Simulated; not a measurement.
# CH5B (triplet): correlated methods under varied settings at distance B1–H4 along a hydrogen transfer = 1.414 Å

Aim: run CH5B (triplet) at one geometry under a spread of methods and options, and see what each costs and gives.

Computed with an electronic-structure code, Gaussian basis. Level: the settings change from run to run.

10 further runs of the same task are left out: 2 for a mislabelled method, 7 that didn't finish, 1 set aside as unsound or not needed.

## 1. The geometry

The geometry derives from fragments relaxed apart (PBE0/def2-TZVP) and kept rigid, so it is no stationary point. A hydrogen atom is moved between rigid fragments.

7 atoms, charge 0, spin multiplicity 3.

Atoms are counted from 1 here; the program's logs count them from 0.

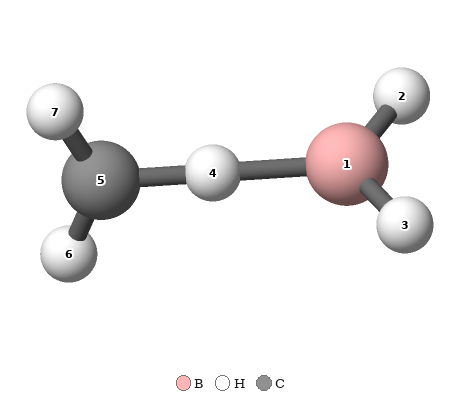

The geometry (boron pink, hydrogen white, carbon grey); atoms are numbered from 1 in the order of the file.

## 2. CASSCF(8,7)/6-31G*

File in.yaml:

```yaml
crystal:
  periodic: [false, false, false]
  atoms:
    - {symbol: B, position_ang: [-1.342886, 0.000000, 0.000000]}
    - {symbol: H, position_ang: [-1.939620, 1.033571, 0.000000]}
    - {symbol: H, position_ang: [-1.939620, -1.033571, 0.000000]}
    - {symbol: H, position_ang: [0.071114, 0.000000, 0.000000]}
    - {symbol: C, position_ang: [1.249114, 0.000000, 0.000000]}
    - {symbol: H, position_ang: [1.663582, 0.000000, 0.996161]}
    - {symbol: H, position_ang: [1.663582, 0.000000, -0.996161]}
basis:
  gaussian: {orbitals: "6-31G*"}
magnetization: {spin_polarized: false, initial_magnetization: 2}
correlation: {active_space: {window: {electrons: 8, orbitals: 7}}}
```

Run with:

```bash
> dft run in.yaml --threads 1 --pin off --events-out ev --progress --plain --max-ram 2393MiB
```

What it wrote:

```text
Functional definition: HF
  name "HF"
  cite "Fock, Z. Phys. 61, 126 (1930) doi:10.1007/BF01340294"
  parent pbe
  exchange = exact_x
  correlation = 0
441 factors; integrals over basis functions are off by at most 8.4e-4 eV
mean field evaluation 1: about -1774.3244 eV, gradient 1.5e1 eV
mean field evaluation 2: about -1774.3250 eV, gradient 1.5e1 eV
mean field evaluation 4: about -1775.4405 eV, gradient 2.1e0 eV
mean field evaluation 8: about -1775.4577 eV, gradient 3.3e-4 eV
mean field evaluation 16: about -1774.8418 eV, gradient 2.7e-6 eV
mean field evaluation 32: about -1774.8357 eV, gradient 7.9e-1 eV
mean field -1775.45765866 eV, -65.2468655075 hartree, gradient 1.5e-6 eV, S^2 2.000000; 6 other end points of the search recorded, 0 dependent functions left out
reference -1775.45765866 eV, -65.2468655075 hartree; 9, 7 occupied and 31, 33 virtual orbitals, 441 factors
state -1776.62187447 eV, -65.2896496494 hartree
Total energy: -1776.62187447 eV, -65.2896496494 hartree
```

Wall time 6.5 s (1 thread of Arm Neoverse V1, shared host).

From the report: 1,225 determinants; active occupations 2.00, 1.98, 1.98, 1.00, 1.00, 0.02, 0.02.

## 3. MP2 on UHF/cc-pVDZ

Edit in.yaml of step 2 so:

```diff
@@ -11,4 +11,6 @@
 basis:
-  gaussian: {orbitals: "6-31G*"}
-magnetization: {spin_polarized: false, initial_magnetization: 2}
-correlation: {active_space: {window: {electrons: 8, orbitals: 7}}}
+  gaussian: {orbitals: cc-pVDZ}
+magnetization: {spin_polarized: true, initial_magnetization: 2}
+correlation: {method: mp2, electrons: valence}
+accuracy: high
+output: {forces: true}
```

Launched as before.

What it wrote, shortened:

```text
Functional definition: HF
  name "HF"
  cite "Fock, Z. Phys. 61, 126 (1930) doi:10.1007/BF01340294"
  parent pbe
[...]
1171 factors; integrals over basis functions are off by at most 3.2e-9 eV
[...]
mean field -1775.98095320 eV, -65.2660962270 hartree, gradient 1.9e-8 eV, S^2 2.030590; 6 other end points of the search recorded, 0 dependent functions left out
2 core orbitals not correlated: weight in the atoms' cores, before any rotation towards them, 1.000 or more for the frozen orbitals, at most 0.000 for the correlated occupied ones
reference -1775.98095320 eV, -65.2660962270 hartree; 7, 5 occupied and 44, 46 virtual orbitals, 1171 factors
second order -5.57418508 eV of doubles, -0.00000000 eV of singles
[...]
Total energy: -1781.55513828 eV, -65.4709437503 hartree
Atom 0 at    -1.342886     0.000000     0.000000 Å, force    -1.995360     0.000000     0.000000 eV/Å
Atom 1 at    -1.939620     1.033571     0.000000 Å, force    -0.069752     0.350913    -0.000000 eV/Å
Atom 2 at    -1.939620    -1.033571     0.000000 Å, force    -0.069752    -0.350913    -0.000000 eV/Å
Atom 3 at     0.071114     0.000000     0.000000 Å, force     0.174116    -0.000000     0.000000 eV/Å
Atom 4 at     1.249114     0.000000     0.000000 Å, force     0.125766     0.000000     0.000000 eV/Å
Atom 5 at     1.663582     0.000000     0.996161 Å, force     0.917491    -0.000000     0.155041 eV/Å
Atom 6 at     1.663582     0.000000    -0.996161 Å, force     0.917491    -0.000000    -0.155041 eV/Å
Dipole moment:     0.013771    -0.000000    -0.000000 e Å
```

Run time: 2.4 s. Hardware: 1 thread of Arm Neoverse V1, shared host.

From the report: ⟨S²⟩ of the determinant 2.031 (pure triplet: 2.00).

## 4. NEVPT4(SD)(2,3)/6-31G

Edit in.yaml of step 3 so:

```diff
@@ -11,6 +11,4 @@
 basis:
-  gaussian: {orbitals: cc-pVDZ}
-magnetization: {spin_polarized: true, initial_magnetization: 2}
-correlation: {method: mp2, electrons: valence}
-accuracy: high
-output: {forces: true}
+  gaussian: {orbitals: 6-31G}
+magnetization: {spin_polarized: false, initial_magnetization: 2}
+correlation: {method: fic_nevpt4_sd, electrons: outside_noble_gas, active_space: {window: {electrons: 2, orbitals: 3}}}
```

The command is unchanged.

What it wrote, shortened:

```text
Functional definition: HF
  name "HF"
  cite "Fock, Z. Phys. 61, 126 (1930) doi:10.1007/BF01340294"
  parent pbe
[...]
413 factors; integrals over basis functions are off by at most 2.8e-4 eV
[...]
mean field -1774.89944060 eV, -65.2263513719 hartree, gradient 7.6e-7 eV, S^2 2.000000; 6 other end points of the search recorded, 0 dependent functions left out
reference -1774.89944060 eV, -65.2263513719 hartree; 9, 7 occupied and 19, 21 virtual orbitals, 413 factors
state -1774.89944060 eV, -65.2263513719 hartree
state -1774.89944060 eV, -65.2263513719 hartree; corrected -1779.32833488 eV, -65.3891102348 hartree
WARN: 1 active orbitals are nearly empty or full. The corrections depend on them more than the energy does, and are more stable in an active space without them
Total energy: -1779.32833488 eV, -65.3891102348 hartree
```

Run time: 0.78 s. Hardware: 1 thread of Arm Neoverse V1, shared host.

From the report: 2 determinants; active occupations 1.00, 1.00, 0.00. The report marks this result as in doubt.

## 5. BCCD on ROHF/def2-SVP

Edit in.yaml of step 4 so:

```diff
@@ -11,4 +11,5 @@
 basis:
-  gaussian: {orbitals: 6-31G}
+  gaussian: {orbitals: def2-SVP}
 magnetization: {spin_polarized: false, initial_magnetization: 2}
-correlation: {method: fic_nevpt4_sd, electrons: outside_noble_gas, active_space: {window: {electrons: 2, orbitals: 3}}}
+correlation: {method: bccd, electrons: outside_noble_gas}
+scf: {lower_state_search: light}
```

The command is unchanged.

What it wrote, shortened:

```text
Functional definition: HF
  name "HF"
  cite "Fock, Z. Phys. 61, 126 (1930) doi:10.1007/BF01340294"
  parent pbe
[...]
550 factors; integrals over basis functions are off by at most 1.6e-3 eV
[...]
mean field -1774.21899173 eV, -65.2013453374 hartree, gradient 8.3e-7 eV, S^2 2.000000; 6 other end points of the search recorded, 0 dependent functions left out
[...]
determinant -1774.21899173 eV, -65.2013453374 hartree, with singles and doubles -1781.21149280 eV, -65.4583150119 hartree
determinant -1773.74323531 eV, -65.1838616112 hartree, with singles and doubles -1780.80967517 eV, -65.4435484862 hartree
determinant -1774.21899173 eV, -65.2013453374 hartree, with singles and doubles -1781.21160416 eV, -65.4583191043 hartree
determinant -1773.74323531 eV, -65.1838616112 hartree, with singles and doubles -1780.81016507 eV, -65.4435664897 hartree
2 core orbitals not correlated: weight in the atoms' cores, before any rotation towards them, 1.000 or more for the frozen orbitals, at most 0.000 for the correlated occupied ones
reference -1774.21899173 eV, -65.2013453374 hartree; 7, 5 occupied and 44, 46 virtual orbitals, 550 factors
second order -5.74185465 eV of doubles, -0.17063968 eV of singles
cycle   1  -6.99566430 eV  change   -3.1e-3 eV  update   3.5e-3
[...]
cycle   7  -6.99241090 eV  change   -8.5e-7 eV  update   7.3e-6
Total energy: -1781.21140263 eV, -65.4583116984 hartree
```

Run time: 4.8 s. Hardware: 1 thread of Arm Neoverse V1, shared host.

From the report: correlation -6.9924 eV; largest double amplitude 0.04.

## 6. The runs in one table

Where basis and cores are those of an earlier UCCSDT(Q)/cc-pVDZ run (-1782.9018 eV), and the state is the same kind, the miss against it is given. † marks a result that the program doubts.

| level | correlated | functions | energy (eV) | from UCCSDT(Q) (meV) | time |
| --- | --- | --- | --- | --- | --- |
| CASSCF(8,7)/6-31G* |  | 40 | -1776.6219 |  | 6.5 s |
| MP2 on UHF/cc-pVDZ | valence | 53 | -1781.5551 | 1346.6 | 2.4 s |
| NEVPT4(SD)(2,3)/6-31G † | outside noble gas | 28 | -1779.3283 |  | 0.78 s |
| BCCD on ROHF/def2-SVP | outside noble gas | 53 | -1781.2114 |  | 4.8 s |

## 7. Outcome

```
quantity                            value
    runs                                4
quickest  NEVPT4(SD)(2,3)/6-31G †, 0.78 s
 slowest        CASSCF(8,7)/6-31G*, 6.5 s
```

What this shows: Total energies in different bases, with other cores or another treatment of relativity can't be set against each other. CASSCF(8,7)/6-31G* took 8 times as long as NEVPT4(SD)(2,3)/6-31G †; the jobs differ in more than the method.
